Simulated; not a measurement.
# S₂Br₂: what Al Kα photoemission sees of the valence band

S₂Br₂ in the orthorhombic space group Aea2, with a = 13.490 Å, b = 6.788 Å and c = 5.245 Å. Computed with r²SCAN (a plane-wave cutoff of 500 eV and 2 × 6 × 6 k-points); the density of states was taken on 4 × 10 × 10 k-points. Each shell's density of states is weighted with its atomic cross section and broadened (Gaussian of 0.2 eV, Lorentzian of 0.1 eV growing by 0.03 eV per eV of depth).

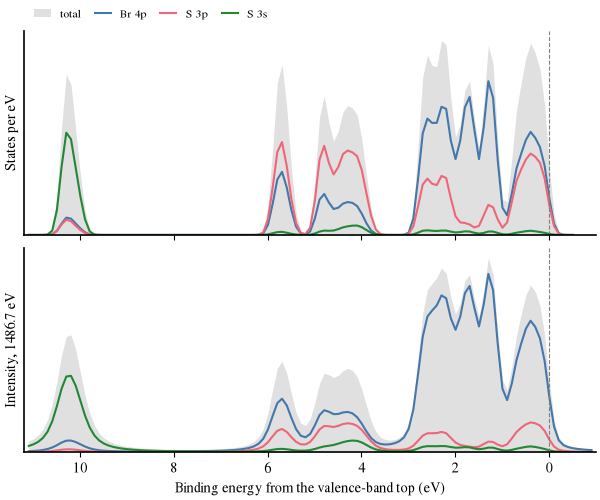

Of the filled states in the plot 37 % are S 3p, but they give 14 % of the intensity that these states yield at 1486.7 eV, since their cross section per electron is small. Other strong lines lie outside the plot: Br 4s at 15.3 eV and S 3s at 16.7 eV.

Measured spectra hold satellites and a background too, and their peaks are shifted by self-energy effects.

The run (SCF, bands and DOS, r2SCAN, SBr, 8 atoms, k-mesh 2×6×6, cutoff 500 eV, dense mesh 4×10×10) took 3.1 min on 2 threads of Arm Neoverse V2, shared host.
